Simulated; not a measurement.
## Single-point calculation of SnH$_{4}$Se

System: SnH$_{4}$Se.
Method: RKS PBE0-D4/def2-TZVPP.

The geometry comes from this level: PBE0-D4/def2-TZVP.

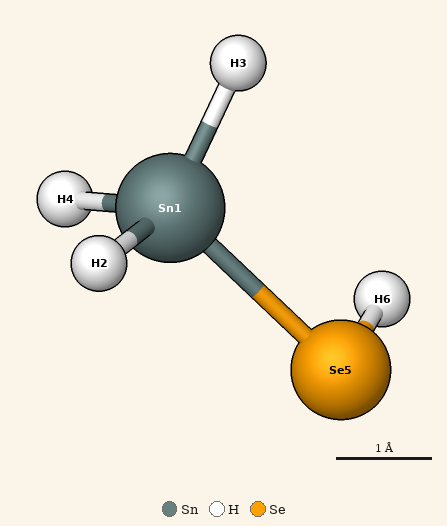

Figure 1. The structure as given in the input (ball-and-stick view, seen at a tilt; atoms are numbered from 1 in the order of the input). Sticks mark near contacts. Bond lengths as drawn: H–Se 1.47 Å, H–Sn 1.70 to 1.71 Å and Se–Sn 2.53 Å.

### The input
```yaml
crystal:
  periodic: [false, false, false]
  atoms:
    - {symbol: Sn, position_ang: [-0.995426, -0.285048, -0.484604]}
    - {symbol: H, position_ang: [-0.494455, -1.538251, -1.521471]}
    - {symbol: H, position_ang: [-1.315007, -0.875197, 1.082944]}
    - {symbol: H, position_ang: [-2.370663, 0.511314, -1.102779]}
    - {symbol: Se, position_ang: [0.961379, 1.321803, -0.410307]}
    - {symbol: H, position_ang: [0.256590, 2.228627, 0.505439]}
basis:
  gaussian: {orbitals: def2-TZVPP}
hamiltonian: {xc: pbe0, dispersion: d4}
output: {orbitals: {seedname: orbitals}}
```

Command:
```bash
dft run in.yaml --threads 4 --pin off --events-out ev --progress --plain --max-ram 9574MiB
```

### Output
```
Functional definition: PBE0
  name "PBE0"
  cite "Adamo & Barone, J. Chem. Phys. 110, 6158 (1999) doi:10.1063/1.478522"
  cite "Perdew, Burke & Ernzerhof, Phys. Rev. Lett. 77, 3865 (1996) doi:10.1103/PhysRevLett.77.3865"
  parent pbe
  parameter a = 0.25
  parameter kappa = 0.804
  parameter beta = 0.06672455060314922
  exchange = (1 - a)*pbe_x(kappa = kappa, mu = beta*pi^2/3) + a*exact_x
  correlation = pbe_c(beta = beta)
1109 factors; their error is unknown
mean field evaluation 1: about -71237.9564 eV, gradient 1.3e1 eV
mean field evaluation 2: about -71238.1795 eV, gradient 9.5e0 eV
mean field evaluation 4: about -71238.3723 eV, gradient 3.6e-1 eV
mean field evaluation 8: about -71238.8618 eV, gradient 4.6e-1 eV
mean field evaluation 16: about -71238.8620 eV, gradient 5.3e-5 eV
mean field -71238.86201754 eV, -2617.9798917095 hartree, gradient 5.3e-5 eV, S^2 0.000000; 0 other end points of the search recorded, 0 dependent functions left out
reference -71238.86205005 eV, -2617.9798929043 hartree; 30, 30 occupied and 124, 124 virtual orbitals, 1109 factors
Total energy: -71238.95740378 eV, -2617.9833970891 hartree
```

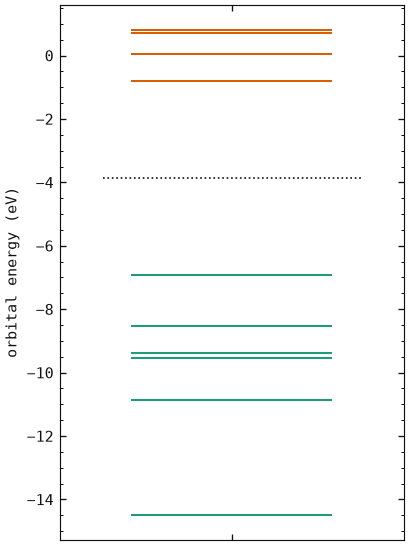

Figure 2. Orbital energies near the frontier; the dotted line parts filled from empty levels, and levels within 0.02 eV of each other stand side by side. Highest filled −6.93 eV, lowest empty −0.79 eV, 6.14 eV apart.

### Summary

| quantity | value |
| --- | --- |
| outcome | converged |
| total energy | −71238.9574 eV |
| mean-field energy | −71238.8621 eV |
| dispersion energy | −0.0954 eV |
| SCF solution under orbital rotations | stable |
| HOMO | −6.93 eV |
| LUMO | −0.79 eV |
| hardware | 4 threads of Arm Neoverse V1, 23 GiB of memory available, shared host |
| wall time | 1.4 s (CPU time 4.9 s) |
| peak memory | 0.44 GiB |
